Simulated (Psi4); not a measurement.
**PBE/def2-TZVPP run of SeO2 (selenium dioxide)**

What is the vertical singlet–triplet gap of SeO2 (selenium dioxide) at PBE/def2-TZVPP? 

Program for the calculation: Psi4 1.11.

2 further runs of the same task are left out: 2 set aside as unsound or not needed.

**Measured values to compare with.**

NIST CCCBDB quotes, for the gas: dipole moment 2.62 D.

The runs below are set against these values where they give the same quantity.

## 1. Starting point

The species is SeO2 (3 atoms), meant as a singlet with charge 0. As SMILES, `O=[Se]=O`. The shape is that of a PBE0-D4/def2-TZVP optimisation.

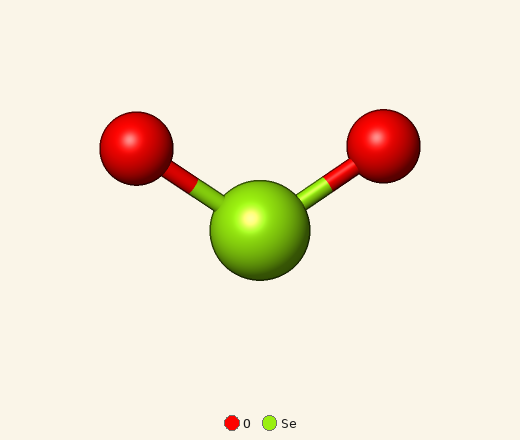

Viewed from a chosen angle; oxygen red, selenium green.

## 2. The energy at PBE/def2-TZVPP

job.json reads:

```json
{
  "schema_name": "qcschema_input",
  "schema_version": 1,
  "molecule": {
    "schema_name": "qcschema_molecule",
    "schema_version": 2,
    "symbols": ["O", "Se", "O"],
    "geometry": [0.85037676, -2.44031673, 0.17922163, -0.97487191, -0.12793446, -0.49372874, 0.12449516, 2.56827008, 0.31452602],
    "molecular_charge": 0,
    "molecular_multiplicity": 1,
    "fix_symmetry": "c1",
    "fix_com": true,
    "fix_orientation": true
  },
  "driver": "energy",
  "model": {
    "method": "pbe",
    "basis": "def2-TZVPP"
  },
  "keywords": {
    "reference": "rks",
    "puream": true,
    "e_convergence": 1e-09,
    "d_convergence": 1e-08,
    "scf_type": "pk",
    "dft_radial_points": 99,
    "dft_spherical_points": 590,
    "scf_properties": ["MULLIKEN_CHARGES", "QUADRUPOLE", "LOWDIN_CHARGES"]
  }
}
```

The run is started by

```bash
$ psi4 --qcschema job.json -n 1 --memory 1600MB
```

stdout:

```text
[...]
  Running in c1 symmetry.
[...]
  Nuclear repulsion =  192.664803194929334
[...]
  Multiplicity = 1
[...]
  Nalpha       = 25
  Nbeta        = 25
[...]
    Number of basis functions: 110
[...]
   @RKS iter   1: -2550.78355165901667   -1.66116e+00   1.93989e-02 ADIIS/DIIS
[...]
   @RKS iter  12: -2551.51244007097921   -1.81899e-12   9.93576e-09 DIIS
[...]
    Orbital Energies [Eh]
    ---------------------
    Doubly Occupied:
       1A   -452.227606     2A    -57.533648     3A    -51.683231
       4A    -51.681041     5A    -51.680498     6A    -18.790118
       7A    -18.790100     8A     -7.669567     9A     -5.660307
      10A     -5.656298    11A     -5.652617    12A     -2.099403
      13A     -2.097323    14A     -2.094800    15A     -2.094602
      16A     -2.091485    17A     -0.985647    18A     -0.908557
      19A     -0.586917    20A     -0.407735    21A     -0.404853
      22A     -0.399191    23A     -0.310162    24A     -0.287836
      25A     -0.278044
[...]
  @RKS Final Energy: -2551.51244007097921
   => Energetics <=
    Nuclear Repulsion Energy =            192.6648031949293340
    One-Electron Energy =               -3931.4658142905236673
    Two-Electron Energy =                1291.0798934528675090
    DFT Exchange-Correlation Energy =    -103.7913224282522862
    Empirical Dispersion Energy =           0.0000000000000000
    VV10 Nonlocal Energy =                  0.0000000000000000
    Total Energy =                      -2551.5124400709792098
[...]
 Multipole Moments:
 ------------------------------------------------------------------------------------
     Multipole            Electronic (a.u.)      Nuclear  (a.u.)        Total (a.u.)
 ------------------------------------------------------------------------------------
 L = 1.  Multiply by 2.5417464519 to convert [e a0] to [Debye]
 Dipole X            :         24.4476459          -25.3466696           -0.8990237
 Dipole Y            :          3.2081680           -3.3261448           -0.1179769
 Dipole Z            :         12.3814761          -12.8367960           -0.4553199
 Magnitude           :                                                    1.0146321
 L = 2.  Multiply by 1.3450342976 to convert [e a0^2] to [Debye ang]
 Quadrupole XX       :        -58.0165100           38.2218756          -19.7946344
 Quadrupole XY       :         10.5401370           -9.8031413            0.7369957
[...]
  Mulliken Charges: (a.u.)
   Center  Symbol    Alpha    Beta     Spin     Total
       1     O     4.19543  4.19543  0.00000 -0.39086
       2    SE    16.60914 16.60914  0.00000  0.78171
       3     O     4.19543  4.19543  0.00000 -0.39085
   Total alpha = 25.00000, Total beta = 25.00000, Total charge = -0.00000
  Lowdin Charges: (a.u.)
   Center  Symbol    Alpha    Beta     Spin     Total
       1     O     4.14712  4.14712  0.00000 -0.29423
       2    SE    16.70577 16.70577  0.00000  0.58846
       3     O     4.14711  4.14711  0.00000 -0.29423
[...]
```

The result, in JSON:

```text
{
 "driver": "energy",
 "model": {
  "method": "pbe",
  "basis": "def2-TZVPP"
 },
 "success": true,
 "return_result": -2551.512440070979,
 "properties": {
  "calcinfo_nbasis": 110,
  "calcinfo_nmo": 110,
  "calcinfo_nalpha": 25,
  "calcinfo_nbeta": 25,
  "calcinfo_natom": 3,
  "nuclear_repulsion_energy": 192.66480319492933,
  "return_energy": -2551.512440070979,
  "scf_one_electron_energy": -3931.4658142905237,
  "scf_two_electron_energy": 1291.0798934528675,
  "scf_xc_energy": -103.79132242825229,
  "scf_dipole_moment": [-0.8990236803835998, -0.11797686737451452, -0.45531988340722407],
  "scf_total_energy": -2551.512440070979,
  "scf_iterations": 12
 }
}
```

Wall time 21 s (1 thread of Intel Xeon Platinum 8488C (Sapphire Rapids), shared host); peak memory 0.55 GiB.

## 3. The triplet, same level

calc.dat reads:

```
memory 1.6 GB

molecule m {
  0 3
  O      0.450000    -1.291360     0.094840
  Se    -0.515880    -0.067700    -0.261270
  O      0.065880     1.359070     0.166440
  symmetry c1
  no_reorient
  no_com
}

set {
  reference            uks
  puream               true
  e_convergence        1e-09
  d_convergence        1e-08
  scf_type             pk
  dft_radial_points    99
  dft_spherical_points 590
  maxiter              100
}

E, wfn = energy('pbe/def2-TZVPP', return_wfn=True)
oeprop(wfn, 'MULLIKEN_CHARGES', 'DIPOLE', 'MAYER_INDICES', title='PBE')
```

The run is started by

```bash
$ psi4 calc.dat calc.out -n 1
```

calc.out:

```text
[...]
  Running in c1 symmetry.
[...]
  Nuclear repulsion =  192.664803039660285
[...]
  Multiplicity = 3
[...]
  Nalpha       = 26
  Nbeta        = 24
[...]
    Number of basis functions: 110
[...]
   @UKS iter   1: -2550.74534687872119   -1.62295e+00   1.92572e-02 ADIIS/DIIS
[...]
   @UKS iter  13: -2551.42248839087733   -3.18323e-12   5.13169e-09 DIIS
[...]
   @S^2 Observed:                2.006645487E+00
[...]
    Orbital Energies [Eh]
    ---------------------
    Alpha Occupied:
       1A   -452.214058     2A    -57.521754     3A    -51.669948
       4A    -51.669947     5A    -51.669202     6A    -18.813304
       7A    -18.813285     8A     -7.658192     9A     -5.647384
      10A     -5.646191    11A     -5.641993    12A     -2.089075
      13A     -2.087605    14A     -2.082956    15A     -2.082516
      16A     -2.082389    17A     -1.008123    18A     -0.938340
      19A     -0.604726    20A     -0.440825    21A     -0.415505
      22A     -0.412475    23A     -0.328551    24A     -0.322815
      25A     -0.316780    26A     -0.189835
    Alpha Virtual:
[...]
  @UKS Final Energy: -2551.42248839087733
   => Energetics <=
    Nuclear Repulsion Energy =            192.6648030396602849
    One-Electron Energy =               -3931.4946819653832790
    Two-Electron Energy =                1291.2176186546248573
    DFT Exchange-Correlation Energy =    -103.8102281197791399
    Empirical Dispersion Energy =           0.0000000000000000
    VV10 Nonlocal Energy =                  0.0000000000000000
    Total Energy =                      -2551.4224883908773336
[...]
 Multipole Moments:
 ------------------------------------------------------------------------------------
     Multipole            Electronic (a.u.)      Nuclear  (a.u.)        Total (a.u.)
 ------------------------------------------------------------------------------------
 L = 1.  Multiply by 2.5417464519 to convert [e a0] to [Debye]
 Dipole X            :         24.7167057          -25.3466698           -0.6299640
 Dipole Y            :          3.2434650           -3.3261447           -0.0826798
 Dipole Z            :         12.5177433          -12.8367962           -0.3190529
 Magnitude           :                                                    0.7109750
[...]
  Mulliken Charges: (a.u.)
   Center  Symbol    Alpha    Beta     Spin     Total
       1     O     4.47926  3.85964  0.61963 -0.33890
       2    SE    17.04148 16.28072  0.76077  0.67780
       3     O     4.47926  3.85965  0.61961 -0.33890
   Total alpha = 26.00000, Total beta = 24.00000, Total charge = -0.00000
  Mayer Bond Indices:
  Total Bond Index:
  Irrep: 1 Size: 3 x 3
[...]
```

It took 28 s on 1 thread of Intel Xeon Platinum 8488C (Sapphire Rapids), shared host; peak memory 0.55 GiB.

## 4. Summary of results

Level: PBE/def2-TZVPP.

```
                                        quantity           value
                           singlet: total energy  -2551.51244 Eh
                          singlet: dipole moment          2.58 D
                            singlet: HOMO energy        -7.57 eV
                            singlet: LUMO energy        -4.81 eV
                          singlet: HOMO–LUMO gap         2.76 eV
                           triplet: total energy  -2551.42249 Eh
                          triplet: dipole moment          1.81 D
     triplet: HOMO energy (highest over α and β)        -5.17 eV
                                   triplet: ⟨S²⟩           2.007
vertical energy of the triplet above the singlet        2.448 eV
```

In words: At this shape the triplet lies 2.45 eV (56 kcal/mol) above the singlet. At PBE/def2-TZVPP: The measured dipole moment is 2.62 D (NIST CCCBDB); the computed value is 0.04 D (1.6 %) too low.
